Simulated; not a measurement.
# P_Al (0) in a 64-atom cell of AlP (F-43m), part 2 of 2

How does the lattice of AlP (F-43m) respond to P_Al at charge 0, and which states lie at the filling edge? The model is a cell of 64 host atoms with 1 Al taken out and 1 P put in.

Plane-wave PAW DFT, LDA; relaxation and single points of a defect supercell.

So far: The starting structure; Relaxing the atoms, LDA.

## (3) Single point

Level of this step: plane-wave PAW DFT, LDA; single point of a neutral defect supercell on the structure relaxed with LDA.

The relaxed structure is kept and the sampling changed to a 2×2×2 shifted mesh. This run also reports how far each state near the gap is spread, and the spin density at the nuclei.

The sampling is now a 2×2×2 shifted mesh.

q0_M2.point/input.yaml reads:

```yaml
crystal:
  checkpoint: "../q0_M2.relax_smeared.run"
  host: checkpoint
basis:
  ecutwfc: 420
  xc_grid: 2
hamiltonian:
  xc: lda
kpoints:
  mp_grid: { grid: [2, 2, 2], shift: [0.5, 0.5, 0.5] }
magnetization:
  spin_polarized: true
  initial_magnetization: 2
  spin_locking: { lock_magnetization: hard }
scf:
  occupations: { method: fermi_dirac, width: 0.01 }
  max_iter: 60
output:
  forces: true
  eigenvalues: true
  charged_corrections:
    epsilon: 8.31
    static_epsilon: 10.54
    defect_position: [0.5, 0.5, 0.5]
  eigenstates: { localisation: true }
  populations: true
  efg: {}
  band_densities: [{ bands: [v1, v1] }, { bands: [c1, c1] }]
  write_density: true
  write_potential: true
  volumetric_format: npy
checkpoint:
  write: "../q0_M2.point.run"
  compress: false
  write_wavefunctions: false
  write_every: 100000
```

Launch:

```console
> dft run input.yaml --threads 4 --pin off --max-ram 9420MiB --backend cpu --events-out ev --progress --plain --runs-dir out
```

Numbers of over 12 decimals in the logs are rounded to 6 here.

Log:

```text
[...]
Warning: at least one further symmetry operation maps every atom of the structure, as the run holds it, onto an atom to within 3.81e-5 (fractional), and is not used: no operation is sought that the atoms, as the run holds them, miss by more than 2.00e-5, [...]
crystal.checkpoint: the structure is that of <dir>, a `relax` run, at its step 8: its result, under lda at a charge of 0 e; 64 atoms read, 1 with a starting moment; this run starts in the magnetic order that was found there; [...]
[...]
Crystal: 64 atoms, lattice volume = 1283.528 Å³
Basis set: ecut = 420 eV, 25173 PW (Γ), exchange–correlation on 150×150×150 points (8 copies of the dense FFT grid, shifted against one another)
Bands: 194, of which v1, the nominal top of the filled ones, is band 129 counted from 1 (128 counted from 0)
Symmetry: 1 space group operations
[...]
k-points: 4 of 8 (time reversal used)
[...]
Starting moments: Σ|m| = 2 μB on 1 of 64 sites
[...]
SCF iter   1: F=—  HF=-39904.912883 eV  |F-HF|=—  |Δ(HF+E_count)|=         —  Δρ=2.47e-2 (↑2.47e-2 ↓2.41e-2)  dr2=4.15e1  dr2_m=2.96e-1  M=2.000 μB ∫|m|=2.009 μB  β_m=0.30  ethr=3.10e-3  ⟨swp⟩=9.0  Hψ=8756  notcnv=0  defer=228
[...]
spin=Collinear: Resta preconditioning applied to the charge; magnetization (m = ρ↑ − ρ↓) channel mixes plain (no charge-response kernel on spin).
SCF iter   2: F=—  HF=-39896.855949 eV  |F-HF|=—  |Δ(HF+E_count)|=    8.06e0  Δρ=1.70e-2 (↑1.70e-2 ↓1.69e-2)  dr2=1.82e1  dr2_m=1.59e-1  M=2.000 μB ∫|m|=2.009 μB  β_m=0.59  ethr=3.10e-3  ⟨swp⟩=2.6  Hψ=2684  notcnv=0  defer=468
[...]
SCF iter  10: F=-39890.993450 eV  HF=-39890.993450 eV  |F-HF|=4.02e-9  |Δ(HF+E_count)|=   7.03e-8  Δρ=4.27e-7 (↑4.14e-7 ↓4.27e-7)  dr2=1.69e-8  dr2_m=1.95e-10  M=2.000 μB ∫|m|=2.012 μB  ethr=3.88e-11  ⟨swp⟩=27.0  Hψ=17960  notcnv=0
SCF 1 converged in 10 iterations: F = -39890.993450 eV  dr2 = 1.69e-8
[...]
SCF converged after 10 iterations
Stability checked in part: among states of this total moment the steps that led to this state did not find it unstable. No probe was made; neither looks for a lower state of another moment (fixed_total_moment; see scf.lower_state_search)
Magnetization: 2.0000 μB (130.0000 up, 128.0000 down)
Absolute magnetization: 2.0129 μB (∫|ρ↑−ρ↓|, with the PAW one-centre terms)
[...]
Per-site moments (μB) at R_I (Å): [(0.00164742, 0.969326), (0.00232761, 0.968787), (0.00232674, 0.968805), [... 61 left out ...]
Free energy (F): -39890.993450 eV
[...]
Internal energy: -39890.989764 eV  (E = F + TS)
E sigma→0 (E₀):  -39890.991607 eV
Entropy (-TS):   -0.003686 eV (-0.058 meV/atom)
Fermi energy:    6.579855 (↑ 6.805653, ↓ 5.618594) eV
[...]
--- Forces (eV/Å), atoms counted from 1 ---
  atom   1  Al    -0.03814506    -0.03735927     0.03733449
  atom   2  Al    -0.05211135     0.04875913    -0.04698099
  [... 5 atoms left out ...]
  atom   8  P     -0.11904107    -0.11966373     0.11994935
  [... 22 atoms left out ...]
  atom  31  P     -0.06823902     0.02022754    -0.02051098
  [... 10 atoms left out ...]
  atom  42  Al    -0.00236579    -0.00102602    -0.06747730
  [... 1 atom left out ...]
  atom  44  Al    -0.00101725    -0.00375399    -0.06560163
  [... 1 atom left out ...]
  atom  46  P      0.01882292     0.01939858     0.06777334
  [... 6 atoms left out ...]
  atom  53  P      0.01917928    -0.06807138    -0.01875425
  [... 3 atoms left out ...]
  atom  57  P      0.13738684     0.13571297    -0.13636066
  atom  58  Al    -0.04202452    -0.00092867     0.00245435
  atom  59  Al    -0.00129959    -0.00163204     0.04250560
  atom  60  Al    -0.00165163    -0.04197879     0.00118118
  [... 4 atoms left out ...]
  max |Σ_I F_I| component: 1.19e-5 eV/Å
--- PAW observables at the nuclei: V_zz in 10²¹ V/m², potentials from the cell's mean, atoms counted from 1 ---
  [... 14 lines on atoms farther from the defect left out ...]
  atom   8  P  V_zz =    +8.067314   η = 0.0001   by run symmetry: allowed
            electrostatic potential = -1493.223210 V   contact ρ = 15880.954043 e/Å³   contact ρ_s (e/Å³): all electrons +2.203631, valence +2.128578
  [... 44 lines on atoms farther from the defect left out ...]
  atom  31  P  V_zz =    +8.801618   η = 0.0110   by run symmetry: allowed
[...]
atom  42  Al V_zz =    +0.910675   η = 0.2291   by run symmetry: allowed
[...]
atom  44  Al V_zz =    +0.906697   η = 0.2272   by run symmetry: allowed
[...]
atom  46  P  V_zz =    +8.802792   η = 0.0108   by run symmetry: allowed
[...]
atom  53  P  V_zz =    +8.803220   η = 0.0108   by run symmetry: allowed
[...]
atom  57  P  V_zz =    -2.127192   η = 0.0011   by run symmetry: allowed
[...]
atom  58  Al V_zz =    +0.797917   η = 0.3371   by run symmetry: allowed
[...]
atom  59  Al V_zz =    +0.798537   η = 0.3371   by run symmetry: allowed
[...]
atom  60  Al V_zz =    +0.796075   η = 0.3334   by run symmetry: allowed
[...]
--- Band table (eV; the first three rows and the last of 8) ---
[...]
[... further k-points left out ...]
--- Löwdin populations: 64 sites ---
  site symbol       q [e]    m [muB]
     0     Al      2.6276     0.0091
     1     Al      2.6286     0.0125
  [... 5 atoms left out ...]
     7      P      5.2231     0.1919
  [... 22 atoms left out ...]
    30      P      5.1629     0.1167
  [... 10 atoms left out ...]
    41     Al      2.6429     0.0317
  [... 1 atom left out ...]
    43     Al      2.6429     0.0317
  [... 1 atom left out ...]
    45      P      5.1629     0.1168
  [... 6 atoms left out ...]
    52      P      5.1631     0.1170
  [... 3 atoms left out ...]
    56      P      4.6959     0.3240
    57     Al      2.6400     0.0251
    58     Al      2.6400     0.0251
    59     Al      2.6400     0.0250
  [... 4 atoms left out ...]
  spilling = 0.008166 (of n_electrons = 258.000000)
--- Band densities, each state counted as filled ---
  window                                       electrons  max residual (eV)  cut levels
  bands: [v1, v1]                    1.000000 + 1.000000             2.6e-4           0
  bands: [c1, c1]                    1.000000 + 1.000000             2.2e-4           1
```

Elapsed: 3.5 min, on 4 threads of Arm Neoverse V1, shared host; peak memory 4.7 GiB.

Reading the cycles: dr2 is the Hartree energy of the density residual (eV), the measure of convergence; HF is the Harris–Foulkes estimate of the energy, which meets the free energy F at convergence.

Under LDA at a 2×2×2 shifted mesh the largest force component on this structure is 0.14 eV/Å, so it isn't at rest in these settings.

From eigenstates.tsv, first k-point; energies on the run's zero. The participation number counts the atoms that a state is spread over, of 64; bands count from 0.

| spin | band | energy (eV) | occupation | participation | largest share on | share |
| --- | --- | --- | --- | --- | --- | --- |
| down | 122 | 4.324 | 1.00 | 46.7 | P40 | 0.04 |
| down | 123 | 4.536 | 1.00 | 41.2 | P13 | 0.06 |
| down | 124 | 4.536 | 1.00 | 41.2 | P39 | 0.06 |
| down | 125 | 4.589 | 1.00 | 44.8 | P48 | 0.03 |
| down | 126 | 4.856 | 1.00 | 48.6 | P5 | 0.03 |
| down | 127 | 4.856 | 1.00 | 48.6 | P7 | 0.03 |
| down | 128 | 6.364 | 0.00 | 16.2 | P57 | 0.12 |
| down | 129 | 6.874 | 0.00 | 52.0 | P57 | 0.06 |
| down | 130 | 6.874 | 0.00 | 52.0 | P57 | 0.06 |
| down | 131 | 6.924 | 0.00 | 29.3 | P8 | 0.11 |
| down | 132 | 7.480 | 0.00 | 30.2 | P57 | 0.13 |
| up | 124 | 4.518 | 1.00 | 40.5 | P39 | 0.06 |
| up | 125 | 4.575 | 1.00 | 44.7 | P48 | 0.03 |
| up | 126 | 4.838 | 1.00 | 48.5 | P5 | 0.03 |
| up | 127 | 4.838 | 1.00 | 48.5 | P7 | 0.03 |
| up | 128 | 6.202 | 1.00 | 15.1 | P57 | 0.13 |
| up | 129 | 6.796 | 0.73 | 21.2 | P57 | 0.13 |
| up | 130 | 6.825 | 0.13 | 47.2 | P57 | 0.07 |
| up | 131 | 6.825 | 0.12 | 47.3 | P57 | 0.07 |
| up | 132 | 7.368 | 0.00 | 32.2 | P57 | 0.12 |
| up | 133 | 7.434 | 0.00 | 39.3 | P57 | 0.09 |
| up | 134 | 7.435 | 0.00 | 39.3 | P57 | 0.09 |

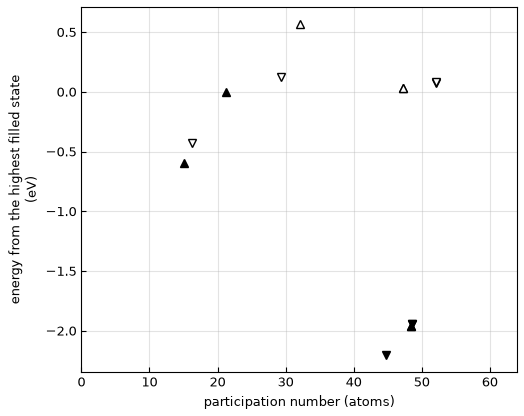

States next to the filling edge at the first k-point: energy against spread. Filled marks are occupied, open marks empty; triangles up and down are the spins.

Löwdin populations of the atoms near the centre, and their excess over far atoms of the same element, which can also hold differences between inequivalent host sites (the log counts sites from 0):

| atom | distance from the centre (Å) | electrons | excess |
| --- | --- | --- | --- |
| P57 | 0.10 | 4.696 | -0.617 |
| P8 | 2.27 | 5.223 | -0.090 |
| P46 | 2.30 | 5.163 | -0.150 |
| P53 | 2.30 | 5.163 | -0.150 |
| P31 | 2.31 | 5.163 | -0.150 |
| Al59 | 3.83 | 2.640 | 0.010 |
| Al58 | 3.83 | 2.640 | 0.010 |
| Al60 | 3.83 | 2.640 | 0.010 |

The largest moments in the atoms' spheres: P57 0.17, P8 0.09, P53 0.06, P46 0.06, P31 0.06, Al17 0.01 μB.

Contact couplings A = (2/3) μ0 ge μB gN μN ρs / (2S h), for each element's most abundant magnetic isotope:

| atom | isotope | distance from the centre (Å) | contact spin density (e/Å³) | A (MHz) |
| --- | --- | --- | --- | --- |
| P57 | 31P | 0.10 | 10.6 | 1422.5 |
| P8 | 31P | 2.27 | 2.20 | 295.7 |
| P53 | 31P | 2.30 | 0.870 | 116.8 |
| P46 | 31P | 2.30 | 0.867 | 116.3 |
| P31 | 31P | 2.31 | 0.867 | 116.3 |
| P48 | 31P | 5.90 | 0.315 | 42.2 |
| P32 | 31P | 5.90 | 0.315 | 42.2 |
| P56 | 31P | 5.90 | 0.314 | 42.2 |
| P24 | 31P | 4.51 | 0.242 | 32.4 |
| P40 | 31P | 4.50 | 0.242 | 32.4 |

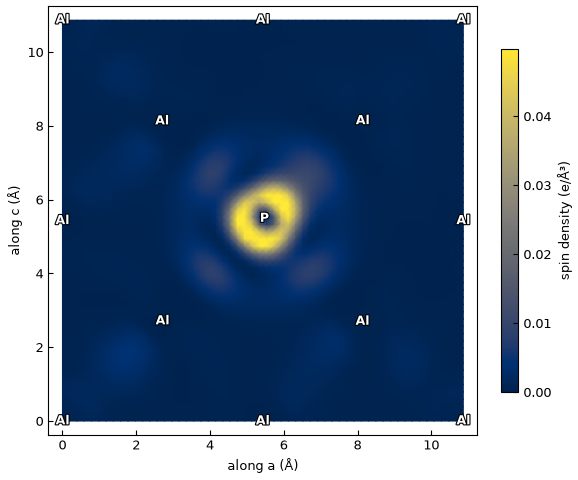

Spin density in the ac plane at fractional y = 0.500, through the centre, with atoms of Al and P within 0.45 Å of it.

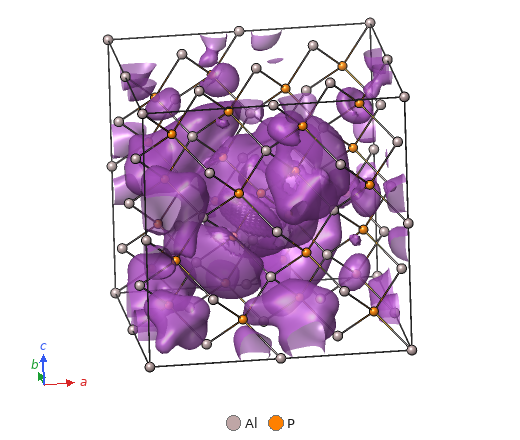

Surface of spin density = 0.0019 e/Å³, which holds about 70 % of the integral of its size. Bonds to atoms that aren't drawn are left out.

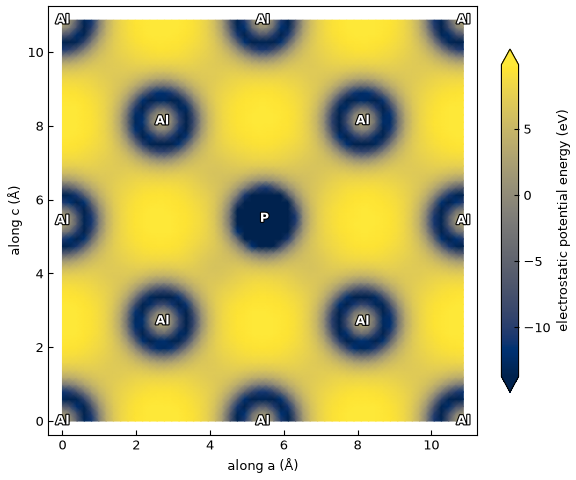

Electrostatic potential energy in the ac plane at fractional y = 0.500, through the centre, with atoms of Al and P within 0.45 Å of it. With pseudopotentials it is smooth inside the atoms' cores, unlike the true potential.

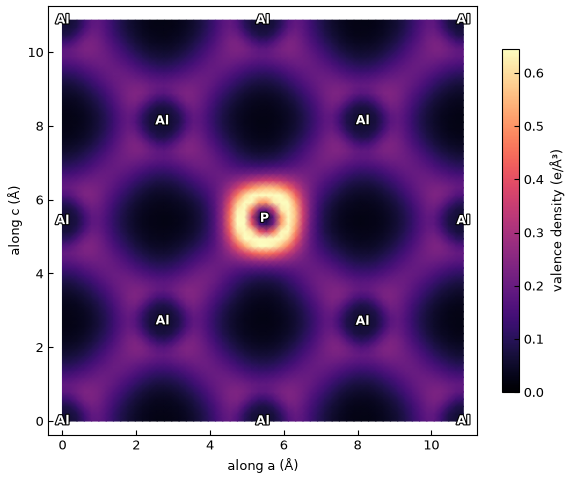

Valence density in the ac plane at fractional y = 0.500, through the centre, with atoms of Al and P within 0.45 Å of it. It is the smooth field of the valence electrons, not physical close to the nuclei.

From the caveats of place-levels on the LDA run of this state at a 2×2×2 shifted mesh, each cut to its opening words:

- charge 0 (2 μB): it set out from the moments of a save, which an earlier run chose
- charge 0 (2 μB): its moments are held at its close (magnetization.spin_locking), by a field of 0.221 eV a Bohr magneton, and its energy and levels are of the state that this [...]

## (4) Outcome

- charge: 0
- total moment: 2.00 μB, locked in the input
- energy over the lowest state of this charge, uncorrected: 0.51 eV
- energy gained in the first finished relaxation of this state as set up: 0.93 eV, from the randomly displaced start
- largest displacement from the ideal sites: 0.10 Å
- neighbours of P57: P 2.27, P 2.27, P 2.27, P 2.37, Al 3.75, Al 3.75, Al 3.75 Å
- move of P57 off its site: 0.10 Å
- states at the filling edge: filled in part

In words: At charge 0 the cell relaxes by 0.93 eV from its start (a figure that depends in part on that start) in its first finished relaxation; after the last one (LDA) atoms stand up to 0.10 Å from the ideal sites. place-levels (LDA) holds charge 0 at 0 μB (lowest) and 2 μB (0.51 eV over the lowest), and puts (+1/0) at 1.06 eV above the valence top, with a gap of 1.42 eV. Another run of this charge, with another spin or start, lies 0.51 eV lower under LDA at a 2×2×2 shifted mesh, so this is not the ground state. The energy fell by 0.928 eV from the randomly displaced start; against the sites as typed, P57 ends farthest off, by 0.10 Å, once the mean shift is taken out. Under LDA at a 2×2×2 shifted mesh, some levels at the filling edge are filled in part, under a smearing of 0.01 eV. Limits: LDA makes the gap too small and tends to spread out bound carriers; force components of up to 0.14 eV/Å remain in a run at the final settings.

[Logs are printed without paths, hosts, clocks, repeated set-up lines and the standing remarks that a program may print on its own settings, such as how far it seeks lower states.]

[Hosts, paths, dates, database ids (printed as entryN), source tags and the programs' standing remarks are cut or masked in the printed files.]

[A defect's name tells the site on which it was built; relaxed atoms can leave that site.]

[For some hosts the program warned that the k-mesh of the response run may be too coarse for force constants and the static dielectric constant; such warnings are not shown here.]
